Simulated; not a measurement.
# Phonons of Zr

Zirconium (Zr), hexagonal, space group P6₃/mmc (No. 194), a = 3.229 Å and c = 5.159 Å. Frequencies computed with PBE from force constants that density-functional perturbation theory gave on 3 × 3 × 2 wavevectors (a plane-wave cutoff of 789 eV and 15 × 15 × 8 k-points). The density of states is smoothed a little.

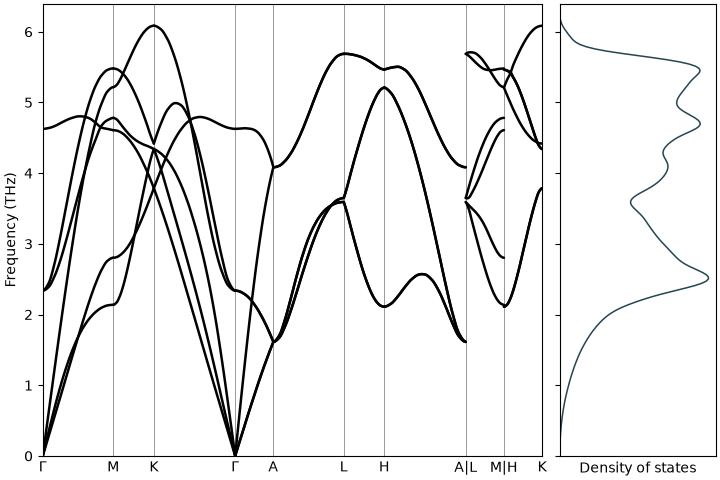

**What do the slopes of the acoustic branches at Γ tell?** Next to Γ, towards M, the slopes of the three acoustic branches are 1.9, 2.3 and 4.1 km/s; these are the speeds of sound in that direction.

**Which of the acoustic branches coincide along a line from Γ?** Along Γ–A, for example, the two lowest branches coincide: they are the transverse acoustic pair, which reaches 1.61 THz at A.

**What is the highest frequency on the path, in THz and in cm⁻¹?** 6.09 THz, which is 203 cm⁻¹.

**How many atoms does the primitive cell hold, judging by the number of branches?** Two: there are 6 branches, three for each atom.

Run time: 6.4 min on 8 threads of Intel Xeon at 2.70GHz, shared host (DFPT phonons and electron-phonon coupling, PBE, Zr, 2 atoms, k-mesh 15×15×8, cutoff 789.1 eV, q-mesh 3×3×2).
